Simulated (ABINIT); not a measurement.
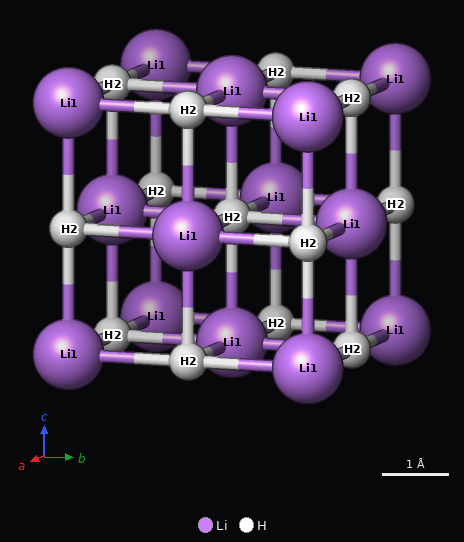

Fig. 1: The structure as given in the input (ball-and-stick view of the cell 4 times as large as that of the calculation, set on its symmetry axes, seen slightly off an axis; atoms are numbered from 1 in the order of the input).

Elastic calculation, with input and output: LiH (part 1 of 3)

LiH (Fm-3m, 2 atoms in the cell), computed with Kohn-Sham DFT of a periodic cell, LDA, PseudoDojo NC SR LDA v0.4.1 standard, no spin polarisation (ABINIT 10.8.3).

The structure derives from an entry of the Crystallography Open Database.

Input file
```
# Datasets
ndtset 3

# Pseudopotentials
pp_dirpath "./"
pseudos "Li.upf, H.upf"

# Structure
acell 5.2244222103 5.2244222103 5.2244222103
rprim
     0.0000000000     0.7071067812     0.7071067812
     0.7071067812     0.0000000000     0.7071067812
     0.7071067812     0.7071067812     0.0000000000
ntypat 2
znucl 3 1
natom 2
typat 1 2
chkprim 0
chksymtnons 0
tolsym 1.0e-6
xred
            0.0            0.0            0.0
            1/2            1/2            1/2

# Plane-wave basis
ecut 37.0
ecutsm 0.5

# k points
ngkpt 6 6 6
nshiftk 4
shiftk
     0.5000000000     0.5000000000     0.5000000000
     0.5000000000     0.0000000000     0.0000000000
     0.0000000000     0.5000000000     0.0000000000
     0.0000000000     0.0000000000     0.5000000000

# Exchange and correlation
ixc 7

# Bands and occupations
nband 2
occopt 1

# SCF cycle
nstep 80
diemac 6.0

# Output
prteig 0
prtebands 0
prtwf 0
prtden 0
prtpot 0

# Dataset 1: ground state
kptopt1 1
tolvrs1 1.0e-15
prtwf1 1

# Dataset 2: derivatives of the wave functions by k
iscf2 -3
rfelfd2 2
rfdir2 1 1 1
getwfk2 1
kptopt2 2
nqpt2 1
qpt2 0.0 0.0 0.0
tolwfr2 1.0e-18
prtwf2 1

# Dataset 3: response at q = 0 to electric field, atomic displacements, strain
rfelfd3 3
rfphon3 1
rfstrs3 3
rfatpol3 1 2
rfdir3 1 1 1
getwfk3 1
getddk3 2
kptopt3 2
nqpt3 1
qpt3 0.0 0.0 0.0
tolvrs3 1.0e-8
```

File mrgddb.in
```
merged_DDB
LiH
2
runo_DS1_DDB
runo_DS3_DDB
```

File anaddb.abi
```
ddb_filepath "merged_DDB"
output_file "anaddb.abo"
outdata_prefix "ana"
asr 2
chneut 1
dipdip 1
dieflag 3
enunit 0
elaflag 5
instrflag 1
piezoflag 3
eivec 1
nph1l 1
qph1l 0.0 0.0 0.0 1.0
nph2l 3
qph2l
  1.0 0.0 0.0 0.0
  0.0 1.0 0.0 0.0
  0.0 0.0 1.0 0.0
```

Machine: 1 thread of Arm Neoverse V1, 24 GiB of memory available, shared host.

Run as:
```bash
abinit run.abi > log 2>&1
mrgddb < mrgddb.in > mrgddb.log 2>&1
anaddb anaddb.abi > anaddb.log 2>&1
```

The program's output
```
.Version 10.8.3 of ABINIT
 DATASET    1 : space group Fm -3 m (#225); Bravais cF (face-center cubic)
================================================================================
 Values of the parameters that define the memory need for DATASET  1.
     intxc =       0    ionmov =       0      iscf =       7    lmnmax =       4
     lnmax =       4     mgfft =      30  mpssoang =       2    mqgrid =    3001
     natom =       2  nloc_mem =       1    nspden =       1   nspinor =       1
    nsppol =       1      nsym =      48    n1xccc =       0    ntypat =       2
    occopt =       1   xclevel =       1
       mpw =        1092          nfft =       27000          nkpt =          28
================================================================================
================================================================================

 DATASET    2 : space group Fm -3 m (#225); Bravais cF (face-center cubic)
================================================================================
 Values of the parameters that define the memory need for DATASET  2 (RF).
     intxc =       0      iscf =      -3    lmnmax =       4     lnmax =       4
     mgfft =      30  mpssoang =       2    mqgrid =    3001     natom =       2
  nloc_mem =       1    nspden =       1   nspinor =       1    nsppol =       1
      nsym =      48    n1xccc =       0    ntypat =       2    occopt =       1
   xclevel =       1
      nfft =       27000          nkpt =         432
================================================================================
================================================================================

 DATASET    3 : space group Fm -3 m (#225); Bravais cF (face-center cubic)
================================================================================
 Values of the parameters that define the memory need for DATASET  3 (RF).
     intxc =       0      iscf =       7    lmnmax =       4     lnmax =       4
     mgfft =      30  mpssoang =       2    mqgrid =    3001     natom =       2
  nloc_mem =       1    nspden =       1   nspinor =       1    nsppol =       1
      nsym =      48    n1xccc =       0    ntypat =       2    occopt =       1
   xclevel =       1
      nfft =       27000          nkpt =         432
================================================================================
================================================================================

--------------------------------------------------------------------------------
------------- Echo of variables that govern the present computation ------------
--------------------------------------------------------------------------------
 -outvars: echo values of preprocessed input variables --------
            acell      5.2244222103E+00  5.2244222103E+00  5.2244222103E+00 Bohr
              amu      6.94100000E+00  1.00794000E+00
          chkprim           0
      chksymtnons           0
           diemac      6.00000000E+00
             ecut      3.70000000E+01 Hartree
           ecutsm      5.00000000E-01 Hartree
           getddk1          0
           getddk2          0
           getddk3          2
           getwfk1          0
           getwfk2          1
           getwfk3          1
             iscf1          7
             iscf2         -3
             iscf3          7
              ixc           7
           jdtset        1    2    3
                       outvar_i_n : Printing only first  50 k-points.
           kptopt1          1
           kptopt2          2
           kptopt3          2
         kptrlatt        6   -6    6     -6    6    6     -6   -6    6
          kptrlen      4.43306925E+01
            natom           2
            nband1          2
            nband2          2
            nband3          2
           ndtset           3
            ngfft          30      30      30
             nkpt1         28
             nkpt2        432
             nkpt3        432
             nqpt1          0
             nqpt2          1
             nqpt3          1
            nstep          80
             nsym          48
           ntypat           2
        optdriver1          0
        optdriver2          1
        optdriver3          1
           prtden           0
        prtebands           0
           prteig           0
            prtwf1          1
            prtwf2          1
            prtwf3          0
           rfelfd1          0
           rfelfd2          2
           rfelfd3          3
           rfphon1          0
           rfphon2          0
           rfphon3          1
           rfstrs1          0
           rfstrs2          0
           rfstrs3          3
            rprim      0.0000000000E+00  7.0710678120E-01  7.0710678120E-01
                       7.0710678120E-01  0.0000000000E+00  7.0710678120E-01
                       7.0710678120E-01  7.0710678120E-01  0.0000000000E+00
           shiftk      5.00000000E-01  5.00000000E-01  5.00000000E-01
          spgroup         225
           tolsym      1.00000000E-06
           tolvrs1     1.00000000E-15
           tolvrs2     0.00000000E+00
           tolvrs3     1.00000000E-08
           tolwfr1     0.00000000E+00
           tolwfr2     1.00000000E-18
           tolwfr3     0.00000000E+00
            typat      1  2
                       outvars : Printing only first  50 k-points.
           xangst      0.0000000000E+00  0.0000000000E+00  0.0000000000E+00
                       1.9548993487E+00  1.9548993487E+00  1.9548993487E+00
            xcart      0.0000000000E+00  0.0000000000E+00  0.0000000000E+00
                       3.6942243728E+00  3.6942243728E+00  3.6942243728E+00
             xred      0.0000000000E+00  0.0000000000E+00  0.0000000000E+00
                       5.0000000000E-01  5.0000000000E-01  5.0000000000E-01
            znucl        3.00000    1.00000

================================================================================

 chkinp: Checking input parameters for consistency, jdtset=   1.

 chkinp: Checking input parameters for consistency, jdtset=   2.

 chkinp: Checking input parameters for consistency, jdtset=   3.

================================================================================
== DATASET  1 ==================================================================

--- !DatasetInfo
iteration_state: {dtset: 1, }
dimensions: {natom: 2, nkpt: 28, mband: 2, nsppol: 1, nspinor: 1, nspden: 1, mpw: 1092, }
cutoff_energies: {ecut:  37.0, pawecutdg:  -1.0, }
electrons: {nelect:   4.00000000E+00, charge:   0.00000000E+00, occopt:   1.00000000E+00, tsmear:   1.00000000E-02, }
meta: {optdriver: 0, ionmov: 0, optcell: 0, iscf: 7, paral_kgb: 0, }
...

 Exchange-correlation functional for the present dataset will be:
  LDA: Perdew-Wang 92 LSD fit to Ceperley-Alder data - ixc=7
  J.P.Perdew and Y.Wang, PRB 45, 13244 (1992)

 Real(R)+Recip(G) space primitive vectors, cartesian coordinates (Bohr,Bohr^-1):
 R(1)=  0.0000000  3.6942244  3.6942244  G(1)= -0.1353464  0.1353464  0.1353464
 R(2)=  3.6942244  0.0000000  3.6942244  G(2)=  0.1353464 -0.1353464  0.1353464
 R(3)=  3.6942244  3.6942244  0.0000000  G(3)=  0.1353464  0.1353464 -0.1353464
 Unit cell volume ucvol=  1.0083233E+02 bohr^3
 Angles (23,13,12)=  6.00000000E+01  6.00000000E+01  6.00000000E+01 degrees

 getcut: wavevector=  0.0000  0.0000  0.0000  ngfft=  30  30  30
         ecut(hartree)=     37.000   => boxcut(ratio)=   2.09942

--- Pseudopotential description ------------------------------------------------
- pspini: atom type   1  psp file is ./Li.upf
   3.00000   3.00000  180309                  znucl, zion, pspdat
12 -1012 1 -1 1944                            pspcod,pspxc,lmax,lloc,mmax
     nproj     2     2

- pspini: atom type   2  psp file is ./H.upf
   1.00000   1.00000  180309                  znucl, zion, pspdat
12 -1012 1 -1 1180                            pspcod,pspxc,lmax,lloc,mmax
     nproj     2     1

   1.18742047E+01                                ecore*ucvol(ha*bohr**3)
--------------------------------------------------------------------------------

================================================================================

--- !BeginCycle
iteration_state: {dtset: 1, }
solver: {iscf: 7, nstep: 80, nline: 4, wfoptalg: 0, }
tolerances: {tolvrs: 1.00E-15, }
...

     iter   Etot(hartree)      deltaE(h)  residm     vres2
 ETOT  1  -7.7209615677064    -7.721E+00 1.694E-02 2.167E+01
 ETOT  2  -7.7250044114026    -4.043E-03 5.988E-09 2.603E-01
 ETOT  3  -7.7250612476383    -5.684E-05 1.233E-06 1.372E-03
 ETOT  4  -7.7250613270195    -7.938E-08 2.565E-09 1.697E-06
 ETOT  5  -7.7250613271623    -1.428E-10 5.646E-12 1.176E-08
 ETOT  6  -7.7250613271640    -1.721E-12 1.674E-14 7.986E-11
 ETOT  7  -7.7250613271637     3.038E-13 2.201E-16 2.567E-14
 ETOT  8  -7.7250613271640    -2.913E-13 6.181E-20 2.353E-16

 At SCF step    8       vres2   =  2.35E-16 < tolvrs=  1.00E-15 =>converged.

 Cartesian components of stress tensor (hartree/bohr^3)
  sigma(1 1)=  1.90218755E-06  sigma(3 2)=  0.00000000E+00
  sigma(2 2)=  1.90218755E-06  sigma(3 1)=  0.00000000E+00
  sigma(3 3)=  1.90218755E-06  sigma(2 1)=  0.00000000E+00

--- !ResultsGS
iteration_state: {dtset: 1, }
comment   : Summary of ground state results
lattice_vectors:
- [  0.0000000,   3.6942244,   3.6942244, ]
- [  3.6942244,   0.0000000,   3.6942244, ]
- [  3.6942244,   3.6942244,   0.0000000, ]
lattice_lengths: [   5.22442,    5.22442,    5.22442, ]
lattice_angles: [ 60.000,  60.000,  60.000, ] # degrees, (23, 13, 12)
lattice_volume:   1.0083233E+02
convergence: {deltae: -2.913E-13, res2:  2.353E-16, residm:  6.181E-20, diffor: null, }
etotal    :  -7.72506133E+00
entropy   :   0.00000000E+00
fermie    :  -8.98759306E-03
cartesian_stress_tensor: # hartree/bohr^3
- [  1.90218755E-06,   0.00000000E+00,   0.00000000E+00, ]
- [  0.00000000E+00,   1.90218755E-06,   0.00000000E+00, ]
- [  0.00000000E+00,   0.00000000E+00,   1.90218755E-06, ]
pressure_GPa:  -5.5964E-02
xred      :
- [  0.0000E+00,   0.0000E+00,   0.0000E+00, Li]
- [  5.0000E-01,   5.0000E-01,   5.0000E-01,  H]
cartesian_forces: # hartree/bohr
- [ -0.00000000E+00,  -0.00000000E+00,  -0.00000000E+00, ]
- [ -0.00000000E+00,  -0.00000000E+00,  -0.00000000E+00, ]
force_length_stats: {min:   0.00000000E+00, max:   0.00000000E+00, mean:   0.00000000E+00, }
...

 Integrated electronic density in atomic spheres:
 ------------------------------------------------
 Atom  Sphere_radius  Integrated_density
    1        2.00000          2.31095500
    2        2.00000          1.28554622
================================================================================

 ----iterations are completed or convergence reached----

 Mean square residual over all n,k,spin=   24.969E-21; max=  61.808E-21
 reduced coordinates (array xred) for    2 atoms
       0.000000000000      0.000000000000      0.000000000000
       0.500000000000      0.500000000000      0.500000000000
 rms dE/dt=  0.0000E+00; max dE/dt=  0.0000E+00; dE/dt below (all hartree)
    1       0.000000000000      0.000000000000      0.000000000000
    2       0.000000000000      0.000000000000      0.000000000000

 cartesian coordinates (angstrom) at end:
    1      0.00000000000000     0.00000000000000     0.00000000000000
    2      1.95489934869816     1.95489934869816     1.95489934869816

 cartesian forces (hartree/bohr) at end:
    1     -0.00000000000000    -0.00000000000000    -0.00000000000000
    2     -0.00000000000000    -0.00000000000000    -0.00000000000000
 frms,max,avg= 0.0000000E+00 0.0000000E+00   0.000E+00  0.000E+00  0.000E+00 h/b

 cartesian forces (eV/Angstrom) at end:
    1     -0.00000000000000    -0.00000000000000    -0.00000000000000
    2     -0.00000000000000    -0.00000000000000    -0.00000000000000
 frms,max,avg= 0.0000000E+00 0.0000000E+00   0.000E+00  0.000E+00  0.000E+00 e/A
 length scales=  5.224422210300  5.224422210300  5.224422210300 bohr
              =  2.764645171951  2.764645171951  2.764645171951 angstroms
 Fermi (or HOMO) energy (hartree) =  -0.00899   Average Vxc (hartree)=  -0.33059
 Eigenvalues (hartree) for nkpt=  28  k points:
 kpt#   1, nband=  2, wtk=  0.02778, kpt= -0.0833 -0.1667  0.0000 (reduced coord)
  -1.58538   -0.18909
 prteigrs : prtvol=0 or 1, do not print more k-points.

--- !EnergyTerms
iteration_state     : {dtset: 1, }
comment             : Components of total free energy in Hartree
kinetic             :  5.71633321353389E+00
hartree             :  1.56388470734765E+00
xc                  : -1.96024549035551E+00
Ewald energy        : -3.54519736514774E+00
psp_core            :  1.17761879875586E-01
local_psp           : -5.03452623679233E+00
non_local_psp       : -4.58307203562558E+00
total_energy        : -7.72506132716404E+00
total_energy_eV     : -2.10209627547351E+02
band_energy         : -3.34271069351172E+00
...

 Cartesian components of stress tensor (hartree/bohr^3)
  sigma(1 1)=  1.90218755E-06  sigma(3 2)=  0.00000000E+00
  sigma(2 2)=  1.90218755E-06  sigma(3 1)=  0.00000000E+00
  sigma(3 3)=  1.90218755E-06  sigma(2 1)=  0.00000000E+00

-Cartesian components of stress tensor (GPa)         [Pressure= -5.5964E-02 GPa]
- sigma(1 1)=  5.59642898E-02  sigma(3 2)=  0.00000000E+00
- sigma(2 2)=  5.59642898E-02  sigma(3 1)=  0.00000000E+00
- sigma(3 3)=  5.59642898E-02  sigma(2 1)=  0.00000000E+00
```

Cost: the LDA elastic-constant run behind this (2 atoms in its input) took 91 s (wall time) on one thread of Arm Neoverse V1. The machine was shared, so the time is rough.
